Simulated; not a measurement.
**CH$_{3}$FSn: geometry relaxation**

The run: geometry relaxation of CH$_{3}$FSn. Method and program: RKS PBE0-D4/def2-TZVP.

Figures and captions count atoms from 1; the log counts them from 0 in places.

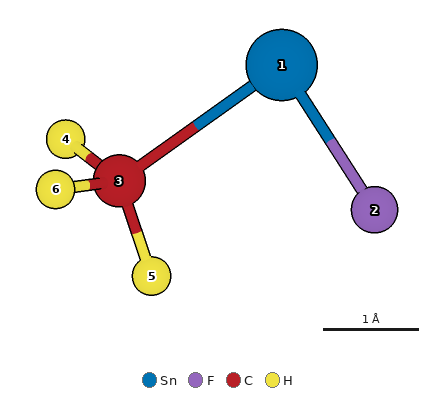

**Figure 1.** The structure as given in the input (ball-and-stick view, seen at a tilt; atoms are numbered from 1 in the order of the input). Sticks mark near contacts.

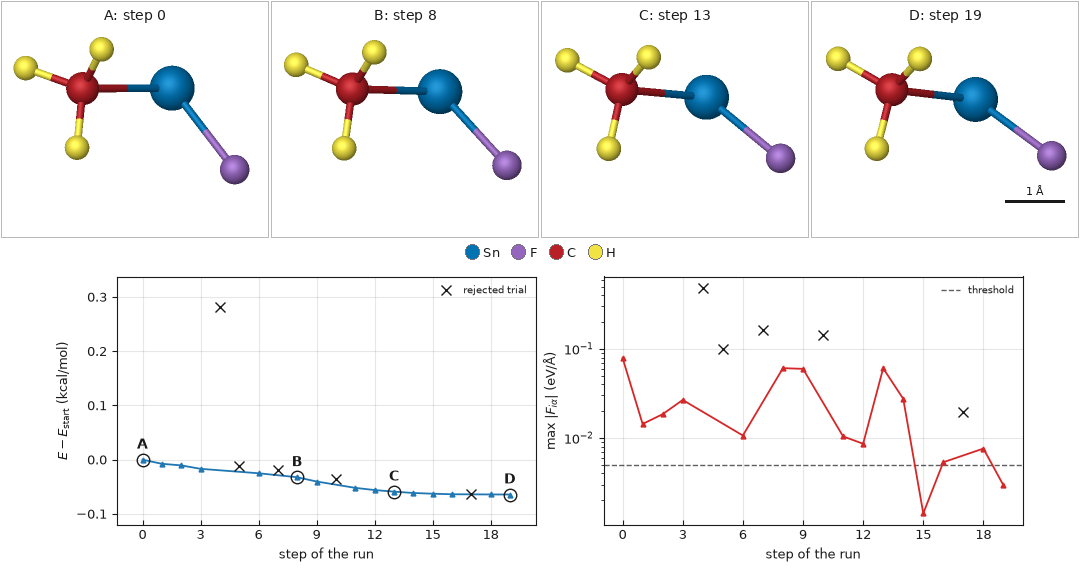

**Figure 2.** Frames of the relaxation (ball-and-stick view, seen at a tilt) above the curves, on which the letters mark them (the first geometry is step 0 here and step 1 in the log).

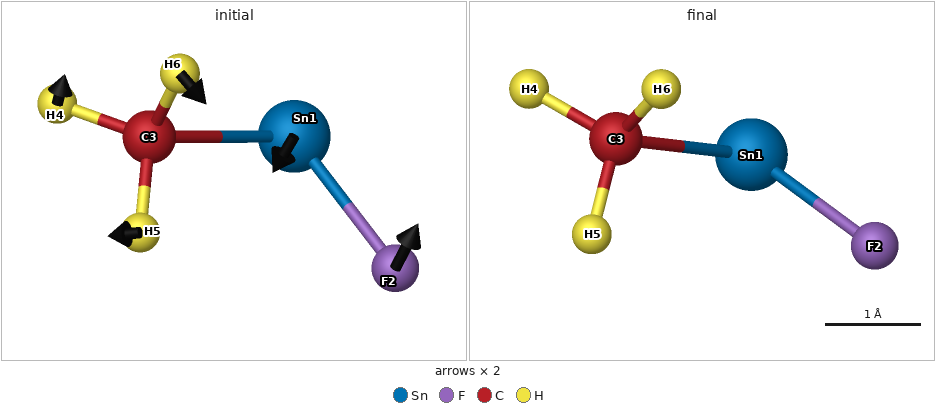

**Figure 3.** Before (left) and after (right) the relaxation, at one scale (ball-and-stick view, seen at a tilt). The black arrows give the displacements, magnified 2 times. After 19 geometry steps the energy has fallen by 0.06 kcal/mol. Largest force component: 0.079 eV/Å at the start, 0.0029 eV/Å at the end. The line search rejected the trial steps at points 4, 5, 7, 10, 17 (counted from 0) and went back. The atom that moves furthest after the best rigid fit is F2 (0.29 Å). Largest moves by element: F 0.29 Å, Sn 0.24 Å, H 0.22 Å, C 0.03 Å. Among the contacts that change: Sn1–F2 1.957 → 1.952 Å. (Atoms are counted from 1 in the order of the input.)

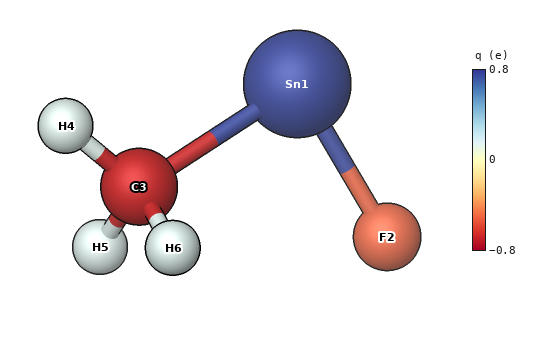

**Figure 4.** Mulliken charges, as the colour of each atom (ball-and-stick view, seen at a tilt; atoms are numbered from 1 in the order of the input; Mulliken charges depend strongly on the basis). By element: Sn +0.76, F −0.51, C −0.67 and H +0.13 to +0.14 e.

The input that produced these results follows, with the program's output.

## Input
```yaml
crystal:
  periodic: [false, false, false]
  atoms:
    - {symbol: Sn, position_ang: [1.552152, -0.694388, -0.725911]}
    - {symbol: F, position_ang: [0.504678, -2.319752, -0.425083]}
    - {symbol: C, position_ang: [1.356671, -0.034791, 1.341093]}
    - {symbol: H, position_ang: [1.459098, 1.047926, 1.445954]}
    - {symbol: H, position_ang: [0.394144, -0.359764, 1.741104]}
    - {symbol: H, position_ang: [2.146585, -0.508987, 1.934127]}
basis:
  gaussian: {orbitals: def2-TZVP}
hamiltonian: {xc: pbe0, dispersion: d4}
relax: {f_tol: 0.005, max_steps: 200}
```

Command:
```bash
dft run in.yaml --threads 8 --pin off --events-out ev --progress --plain --max-ram 19148MiB
```

## The program's output
```
Functional definition: PBE0
  name "PBE0"
  cite "Adamo & Barone, J. Chem. Phys. 110, 6158 (1999) doi:10.1063/1.478522"
  cite "Perdew, Burke & Ernzerhof, Phys. Rev. Lett. 77, 3865 (1996) doi:10.1103/PhysRevLett.77.3865"
  parent pbe
  parameter a = 0.25
  parameter kappa = 0.804
  parameter beta = 0.06672455060314922
  exchange = (1 - a)*pbe_x(kappa = kappa, mu = beta*pi^2/3) + a*exact_x
  correlation = pbe_c(beta = beta)
929 factors; their error is unknown
mean field evaluation 1: about -9623.6512 eV, gradient 6.7e1 eV
mean field evaluation 2: about -9601.0107 eV, gradient 1.3e2 eV
mean field evaluation 4: about -9632.7924 eV, gradient 9.0e0 eV
mean field evaluation 8: about -9633.0360 eV, gradient 3.1e-1 eV
mean field evaluation 16: about -9633.0361 eV, gradient 1.8e-5 eV
mean field -9633.03610746 eV, -354.0075474427 hartree, gradient 1.8e-5 eV, S^2 0.000000; 0 other end points of the search recorded, 0 dependent functions left out
the calculation of the forces begins
reference -9633.03613569 eV, -354.0075484804 hartree; 20, 20 occupied and 110, 110 virtual orbitals, 929 factors
relax step   1: F+E_penalty+E_count = -9633.11808228 eV  Δ(F+E_penalty+E_count) = +0.000e0 eV  max|allowed force component| = 7.902e-2 eV/Å  Δτ_max = 0.0000 Å  (28 SCF iters, accepted)
these checks for a lower state are left out or cut short: starts, cluster_reference, orbital_swaps, neighbouring_geometries, increment
929 factors; their error is unknown
mean field -9633.03640073 eV, -354.0075582203 hartree, gradient 2.0e-5 eV, S^2 0.000000; 0 other end points of the search recorded, 0 dependent functions left out
[... from here on the field's lines of each further geometry are left out, up to the last ...]
relax step   2: F+E_penalty+E_count = -9633.11841143 eV  Δ(F+E_penalty+E_count) = -3.292e-4 eV  max|allowed force component| = 1.436e-2 eV/Å  Δτ_max = 0.0044 Å  (33 SCF iters, accepted)
relax step   3: F+E_penalty+E_count = -9633.11853919 eV  Δ(F+E_penalty+E_count) = -1.278e-4 eV  max|allowed force component| = 1.850e-2 eV/Å  Δτ_max = 0.0134 Å  (32 SCF iters, accepted)
relax step   4: F+E_penalty+E_count = -9633.11881348 eV  Δ(F+E_penalty+E_count) = -2.743e-4 eV  max|allowed force component| = 2.671e-2 eV/Å  Δτ_max = 0.0197 Å  (31 SCF iters, accepted)
relax step   5: F+E_penalty+E_count = -9633.10584148 eV  Δ(F+E_penalty+E_count) = +1.297e-2 eV  max|allowed force component| = 4.851e-1 eV/Å  Δτ_max = 0.1974 Å  (37 SCF iters, rejected (line search))
relax step   6: F+E_penalty+E_count = -9633.11856225 eV  Δ(F+E_penalty+E_count) = +2.512e-4 eV  max|allowed force component| = 1.009e-1 eV/Å  Δτ_max = 0.0458 Å  (32 SCF iters, rejected (line search))
relax step   7: F+E_penalty+E_count = -9633.11916897 eV  Δ(F+E_penalty+E_count) = -3.555e-4 eV  max|allowed force component| = 1.066e-2 eV/Å  Δτ_max = 0.0229 Å  (31 SCF iters, accepted)
relax step   8: F+E_penalty+E_count = -9633.11890078 eV  Δ(F+E_penalty+E_count) = +2.682e-4 eV  max|allowed force component| = 1.620e-1 eV/Å  Δτ_max = 0.0980 Å  (32 SCF iters, rejected (line search))
relax step   9: F+E_penalty+E_count = -9633.11948539 eV  Δ(F+E_penalty+E_count) = -3.164e-4 eV  max|allowed force component| = 6.079e-2 eV/Å  Δτ_max = 0.0395 Å  (31 SCF iters, accepted)
relax step  10: F+E_penalty+E_count = -9633.11982785 eV  Δ(F+E_penalty+E_count) = -3.425e-4 eV  max|allowed force component| = 5.966e-2 eV/Å  Δτ_max = 0.0488 Å  (32 SCF iters, accepted)
relax step  11: F+E_penalty+E_count = -9633.11962065 eV  Δ(F+E_penalty+E_count) = +2.072e-4 eV  max|allowed force component| = 1.423e-1 eV/Å  Δτ_max = 0.0568 Å  (31 SCF iters, rejected (line search))
relax step  12: F+E_penalty+E_count = -9633.12033646 eV  Δ(F+E_penalty+E_count) = -5.086e-4 eV  max|allowed force component| = 1.042e-2 eV/Å  Δτ_max = 0.0253 Å  (32 SCF iters, accepted)
relax step  13: F+E_penalty+E_count = -9633.12051097 eV  Δ(F+E_penalty+E_count) = -1.745e-4 eV  max|allowed force component| = 8.610e-3 eV/Å  Δτ_max = 0.0208 Å  (31 SCF iters, accepted)
relax step  14: F+E_penalty+E_count = -9633.12063755 eV  Δ(F+E_penalty+E_count) = -1.266e-4 eV  max|allowed force component| = 6.053e-2 eV/Å  Δτ_max = 0.0553 Å  (31 SCF iters, accepted)
relax step  15: F+E_penalty+E_count = -9633.12074410 eV  Δ(F+E_penalty+E_count) = -1.066e-4 eV  max|allowed force component| = 2.756e-2 eV/Å  Δτ_max = 0.0049 Å  (33 SCF iters, accepted)
relax step  16: F+E_penalty+E_count = -9633.12080387 eV  Δ(F+E_penalty+E_count) = -5.977e-5 eV  max|allowed force component| = 1.427e-3 eV/Å  Δτ_max = 0.0095 Å  (32 SCF iters, accepted)
relax step  17: F+E_penalty+E_count = -9633.12084580 eV  Δ(F+E_penalty+E_count) = -4.192e-5 eV  max|allowed force component| = 5.341e-3 eV/Å  Δτ_max = 0.0190 Å  (31 SCF iters, accepted)
relax step  18: F+E_penalty+E_count = -9633.12083539 eV  Δ(F+E_penalty+E_count) = +1.041e-5 eV  max|allowed force component| = 1.980e-2 eV/Å  Δτ_max = 0.0352 Å  (31 SCF iters, rejected (line search))
relax step  19: F+E_penalty+E_count = -9633.12086169 eV  Δ(F+E_penalty+E_count) = -1.590e-5 eV  max|allowed force component| = 7.606e-3 eV/Å  Δτ_max = 0.0173 Å  (32 SCF iters, accepted)
the calculation of the forces begins
reference -9633.03876439 eV, -354.0076450831 hartree; 20, 20 occupied and 110, 110 virtual orbitals, 929 factors
relax step  20: F+E_penalty+E_count = -9633.12086685 eV  Δ(F+E_penalty+E_count) = -5.154e-6 eV  max|allowed force component| = 2.942e-3 eV/Å  Δτ_max = 0.0098 Å  (32 SCF iters, accepted)
929 factors; their error is unknown
mean field evaluation 160: about -9601.5436 eV, gradient 1.2e2 eV
mean field -9633.03873621 eV, -354.0076440474 hartree, gradient 2.0e-5 eV, S^2 0.000000; 1 other end points of the search recorded, 0 dependent functions left out
the calculation of the forces begins
reference -9633.03876439 eV, -354.0076450831 hartree; 20, 20 occupied and 110, 110 virtual orbitals, 929 factors
Total energy: -9633.12089503 eV, -354.0106633285 hartree
Atom 0 at     1.336367    -0.599712    -0.765130 Å, force     0.000103    -0.000373    -0.001646 eV/Å
Atom 1 at     0.771242    -2.424272    -0.362774 Å, force     0.000465     0.002083     0.001059 eV/Å
Atom 2 at     1.333103    -0.018091     1.330692 Å, force    -0.000478     0.000029     0.002942 eV/Å
Atom 3 at     1.627532     1.021426     1.488283 Å, force    -0.001136    -0.001859    -0.001626 eV/Å
Atom 4 at     0.330124    -0.175185     1.739481 Å, force     0.002381     0.000131    -0.000377 eV/Å
Atom 5 at     2.014960    -0.673923     1.880732 Å, force    -0.001334    -0.000011    -0.000353 eV/Å
Dipole moment:     0.163922     0.545734    -0.058674 e Å
```

## Trajectory as extended XYZ (Å, eV, eV/Å), 20 frames, from step=1 to step=20
```
6
Properties=species:S:1:pos:R:3:forces:R:3 step=1 energy=-9633.11808
Sn    1.5522   -0.6944   -0.7259   -0.0645  -0.0708   0.0465
F     0.5047   -2.3198   -0.4251    0.0565   0.0790  -0.0154
C     1.3567   -0.0348    1.3411    0.0161   0.0098  -0.0405
H     1.4591    1.0479    1.4460    0.0016  -0.0032  -0.0007
H     0.3941   -0.3598    1.7411   -0.0071  -0.0067   0.0005
H     2.1466   -0.5090    1.9341   -0.0025  -0.0081   0.0096
6
Properties=species:S:1:pos:R:3:forces:R:3 step=2 energy=-9633.11841
Sn    1.5482   -0.6938   -0.7241   -0.0089  -0.0119  -0.0138
F     0.5075   -2.3187   -0.4232    0.0132   0.0144   0.0028
C     1.3577   -0.0345    1.3400    0.0049   0.0049   0.0000
H     1.4605    1.0479    1.4465    0.0008  -0.0036  -0.0016
H     0.3941   -0.3600    1.7374   -0.0052   0.0009   0.0082
H     2.1454   -0.5106    1.9347   -0.0047  -0.0047   0.0043
6
Properties=species:S:1:pos:R:3:forces:R:3 step=3 energy=-9633.11854
Sn    1.5423   -0.6884   -0.7280   -0.0031   0.0052  -0.0002
F     0.5178   -2.3193   -0.4147   -0.0033  -0.0185  -0.0063
C     1.3559   -0.0350    1.3382    0.0137   0.0176   0.0049
H     1.4664    1.0463    1.4480   -0.0002  -0.0014   0.0040
H     0.3905   -0.3548    1.7366   -0.0021   0.0009  -0.0027
H     2.1404   -0.5186    1.9312   -0.0050  -0.0038   0.0002
6
Properties=species:S:1:pos:R:3:forces:R:3 step=4 energy=-9633.11881
Sn    1.5291   -0.6817   -0.7319    0.0024   0.0187   0.0034
F     0.5347   -2.3289   -0.4111   -0.0091  -0.0267  -0.0019
C     1.3535   -0.0330    1.3374    0.0177   0.0131   0.0103
H     1.4783    1.0463    1.4525   -0.0034  -0.0052   0.0002
H     0.3852   -0.3424    1.7375    0.0024   0.0027  -0.0073
H     2.1326   -0.5301    1.9269   -0.0101  -0.0026  -0.0048
6
Properties=species:S:1:pos:R:3:forces:R:3 step=5 energy=-9633.10584 accepted=F
Sn    1.3965   -0.6097   -0.7710   -0.2009  -0.4543   0.2339
F     0.7035   -2.4202   -0.3650    0.1868   0.4851  -0.1204
C     1.3325   -0.0150    1.3282    0.2144   0.0483   0.2553
H     1.5952    1.0436    1.4967   -0.1231  -0.3569  -0.0754
H     0.3320   -0.2214    1.7377    0.2164   0.0532  -0.0875
H     2.0537   -0.6470    1.8846   -0.2936   0.2245  -0.2059
6
Properties=species:S:1:pos:R:3:forces:R:3 step=6 energy=-9633.11856 accepted=F
Sn    1.4969   -0.6648   -0.7389    0.0046   0.0249  -0.0113
F     0.5740   -2.3499   -0.4007   -0.0054  -0.0207   0.0091
C     1.3551   -0.0271    1.3364   -0.1009  -0.0272  -0.0136
H     1.4974    1.0485    1.4601    0.0755  -0.0169   0.0222
H     0.3786   -0.3116    1.7363   -0.0160  -0.0146  -0.0218
H     2.1112   -0.5649    1.9179    0.0422   0.0544   0.0153
6
Properties=species:S:1:pos:R:3:forces:R:3 step=7 energy=-9633.11917
Sn    1.5122   -0.6729   -0.7357   -0.0022   0.0061   0.0016
F     0.5537   -2.3410   -0.4072    0.0018  -0.0054   0.0020
C     1.3534   -0.0304    1.3372   -0.0107  -0.0036  -0.0018
H     1.4904    1.0465    1.4571    0.0104   0.0002   0.0026
H     0.3805   -0.3278    1.7359   -0.0018  -0.0002  -0.0043
H     2.1231   -0.5441    1.9239    0.0024   0.0028  -0.0001
6
Properties=species:S:1:pos:R:3:forces:R:3 step=8 energy=-9633.11890 accepted=F
Sn    1.4428   -0.6360   -0.7527   -0.0719  -0.1432   0.0524
F     0.6377   -2.3858   -0.3838    0.0773   0.1620  -0.0258
C     1.3484   -0.0211    1.3340   -0.0271  -0.0406   0.0358
H     1.5444    1.0451    1.4770    0.0277  -0.0665   0.0009
H     0.3580   -0.2673    1.7309    0.0418   0.0085  -0.0193
H     2.0820   -0.6047    1.9058   -0.0478   0.0799  -0.0440
6
Properties=species:S:1:pos:R:3:forces:R:3 step=9 energy=-9633.11948
Sn    1.4835   -0.6582   -0.7415    0.0009  -0.0035  -0.0127
F     0.5879   -2.3584   -0.3975    0.0051   0.0058   0.0038
C     1.3481   -0.0277    1.3354    0.0608   0.0184   0.0095
H     1.5171    1.0437    1.4665   -0.0314  -0.0052  -0.0116
H     0.3693   -0.3056    1.7321   -0.0144   0.0077   0.0200
H     2.1075   -0.5635    1.9163   -0.0211  -0.0233  -0.0089
6
Properties=species:S:1:pos:R:3:forces:R:3 step=10 energy=-9633.11983
Sn    1.4538   -0.6384   -0.7525   -0.0373  -0.0597   0.0442
F     0.6303   -2.3707   -0.3767    0.0244   0.0355  -0.0310
C     1.3442   -0.0263    1.3323    0.0329   0.0263   0.0081
H     1.5411    1.0393    1.4723   -0.0115  -0.0163   0.0087
H     0.3578   -0.2780    1.7317    0.0145   0.0073  -0.0119
H     2.0861   -0.5957    1.9041   -0.0230   0.0069  -0.0181
6
Properties=species:S:1:pos:R:3:forces:R:3 step=11 energy=-9633.11962 accepted=F
Sn    1.4128   -0.6255   -0.7555   -0.0529  -0.1123   0.0194
F     0.6773   -2.4024   -0.3792    0.0585   0.1423  -0.0110
C     1.3419   -0.0175    1.3330   -0.0204  -0.0512   0.0380
H     1.5714    1.0402    1.4844    0.0077  -0.0439  -0.0106
H     0.3475   -0.2385    1.7353    0.0472   0.0114  -0.0160
H     2.0625   -0.6259    1.8934   -0.0402   0.0537  -0.0199
6
Properties=species:S:1:pos:R:3:forces:R:3 step=12 energy=-9633.12034
Sn    1.4331   -0.6342   -0.7532    0.0013   0.0075  -0.0066
F     0.6524   -2.3830   -0.3767    0.0014  -0.0034   0.0015
C     1.3443   -0.0221    1.3319   -0.0071  -0.0104   0.0074
H     1.5546    1.0388    1.4801    0.0041   0.0042  -0.0069
H     0.3541   -0.2606    1.7300    0.0026   0.0025   0.0030
H     2.0748   -0.6086    1.8992   -0.0024  -0.0004   0.0016
6
Properties=species:S:1:pos:R:3:forces:R:3 step=13 energy=-9633.12051
Sn    1.4178   -0.6272   -0.7557   -0.0039  -0.0041   0.0024
F     0.6717   -2.3903   -0.3742    0.0038   0.0027  -0.0025
C     1.3420   -0.0220    1.3322    0.0041   0.0084  -0.0086
H     1.5669    1.0364    1.4799   -0.0004  -0.0060   0.0009
H     0.3497   -0.2469    1.7323   -0.0066   0.0019   0.0042
H     2.0651   -0.6198    1.8967    0.0030  -0.0029   0.0036
6
Properties=species:S:1:pos:R:3:forces:R:3 step=14 energy=-9633.12064
Sn    1.3764   -0.6106   -0.7619   -0.0241  -0.0596   0.0249
F     0.7227   -2.4104   -0.3664    0.0233   0.0605  -0.0150
C     1.3374   -0.0194    1.3317    0.0105   0.0169  -0.0052
H     1.5988    1.0306    1.4853   -0.0075  -0.0367   0.0012
H     0.3384   -0.2102    1.7351    0.0078   0.0051  -0.0004
H     2.0395   -0.6498    1.8875   -0.0101   0.0137  -0.0054
6
Properties=species:S:1:pos:R:3:forces:R:3 step=15 energy=-9633.12074
Sn    1.3796   -0.6130   -0.7608   -0.0102  -0.0238   0.0060
F     0.7184   -2.4086   -0.3681    0.0112   0.0276  -0.0040
C     1.3379   -0.0193    1.3315    0.0016  -0.0002  -0.0004
H     1.5959    1.0307    1.4852   -0.0009  -0.0129  -0.0009
H     0.3397   -0.2129    1.7351    0.0032   0.0026   0.0007
H     2.0417   -0.6466    1.8883   -0.0048   0.0067  -0.0013
6
Properties=species:S:1:pos:R:3:forces:R:3 step=16 energy=-9633.12080
Sn    1.3721   -0.6108   -0.7616   -0.0008  -0.0005  -0.0014
F     0.7277   -2.4105   -0.3672    0.0011   0.0005   0.0004
C     1.3370   -0.0196    1.3312    0.0002   0.0012   0.0009
H     1.6013    1.0285    1.4851    0.0003  -0.0012   0.0001
H     0.3380   -0.2064    1.7362   -0.0001   0.0005   0.0001
H     2.0371   -0.6510    1.8875   -0.0007  -0.0004  -0.0001
6
Properties=species:S:1:pos:R:3:forces:R:3 step=17 energy=-9633.12085
Sn    1.3576   -0.6059   -0.7635   -0.0008  -0.0003   0.0004
F     0.7457   -2.4158   -0.3640    0.0006  -0.0002  -0.0008
C     1.3354   -0.0189    1.3306   -0.0021  -0.0011   0.0053
H     1.6120    1.0256    1.4871    0.0012   0.0005  -0.0012
H     0.3346   -0.1938    1.7371    0.0036  -0.0001  -0.0020
H     2.0280   -0.6609    1.8841   -0.0025   0.0013  -0.0018
6
Properties=species:S:1:pos:R:3:forces:R:3 step=18 energy=-9633.12083 accepted=F
Sn    1.3298   -0.5982   -0.7652   -0.0029  -0.0125  -0.0036
F     0.7786   -2.4282   -0.3640    0.0052   0.0198   0.0020
C     1.3326   -0.0174    1.3309   -0.0027  -0.0049   0.0121
H     1.6324    1.0208    1.4889   -0.0039  -0.0101  -0.0047
H     0.3287   -0.1692    1.7405    0.0110   0.0021  -0.0023
H     2.0113   -0.6775    1.8802   -0.0068   0.0056  -0.0036
6
Properties=species:S:1:pos:R:3:forces:R:3 step=19 energy=-9633.12086
Sn    1.3441   -0.6012   -0.7650   -0.0028  -0.0076   0.0053
F     0.7622   -2.4206   -0.3620    0.0018   0.0044  -0.0038
C     1.3339   -0.0187    1.3305    0.0008   0.0029   0.0018
H     1.6219    1.0227    1.4875   -0.0004  -0.0018   0.0013
H     0.3316   -0.1822    1.7384    0.0024   0.0004  -0.0020
H     2.0195   -0.6697    1.8819   -0.0018   0.0017  -0.0026
6
Properties=species:S:1:pos:R:3:forces:R:3 step=20 energy=-9633.12087
Sn    1.3364   -0.5997   -0.7651    0.0001  -0.0004  -0.0016
F     0.7712   -2.4243   -0.3628    0.0005   0.0021   0.0011
C     1.3331   -0.0181    1.3307   -0.0005   0.0000   0.0029
H     1.6275    1.0214    1.4883   -0.0011  -0.0019  -0.0016
H     0.3301   -0.1752    1.7395    0.0024   0.0001  -0.0004
H     2.0150   -0.6739    1.8807   -0.0013   0.0000  -0.0004
```

## Key numbers

| quantity | value |
| --- | --- |
| outcome | converged |
| total energy | −9633.1209 eV |
| mean-field energy | −9633.0388 eV |
| dispersion energy | −0.0821 eV |
| SCF solution under orbital rotations | stable |
| largest force (length of the vector) at the end | 0.003 eV/Å |
| dipole moment | 2.75 D |
| hardware | 8 threads of Intel Xeon, 31 GiB of memory available, shared host |
| wall time | 10 s (CPU time 53 s) |
| peak memory | 0.47 GiB |
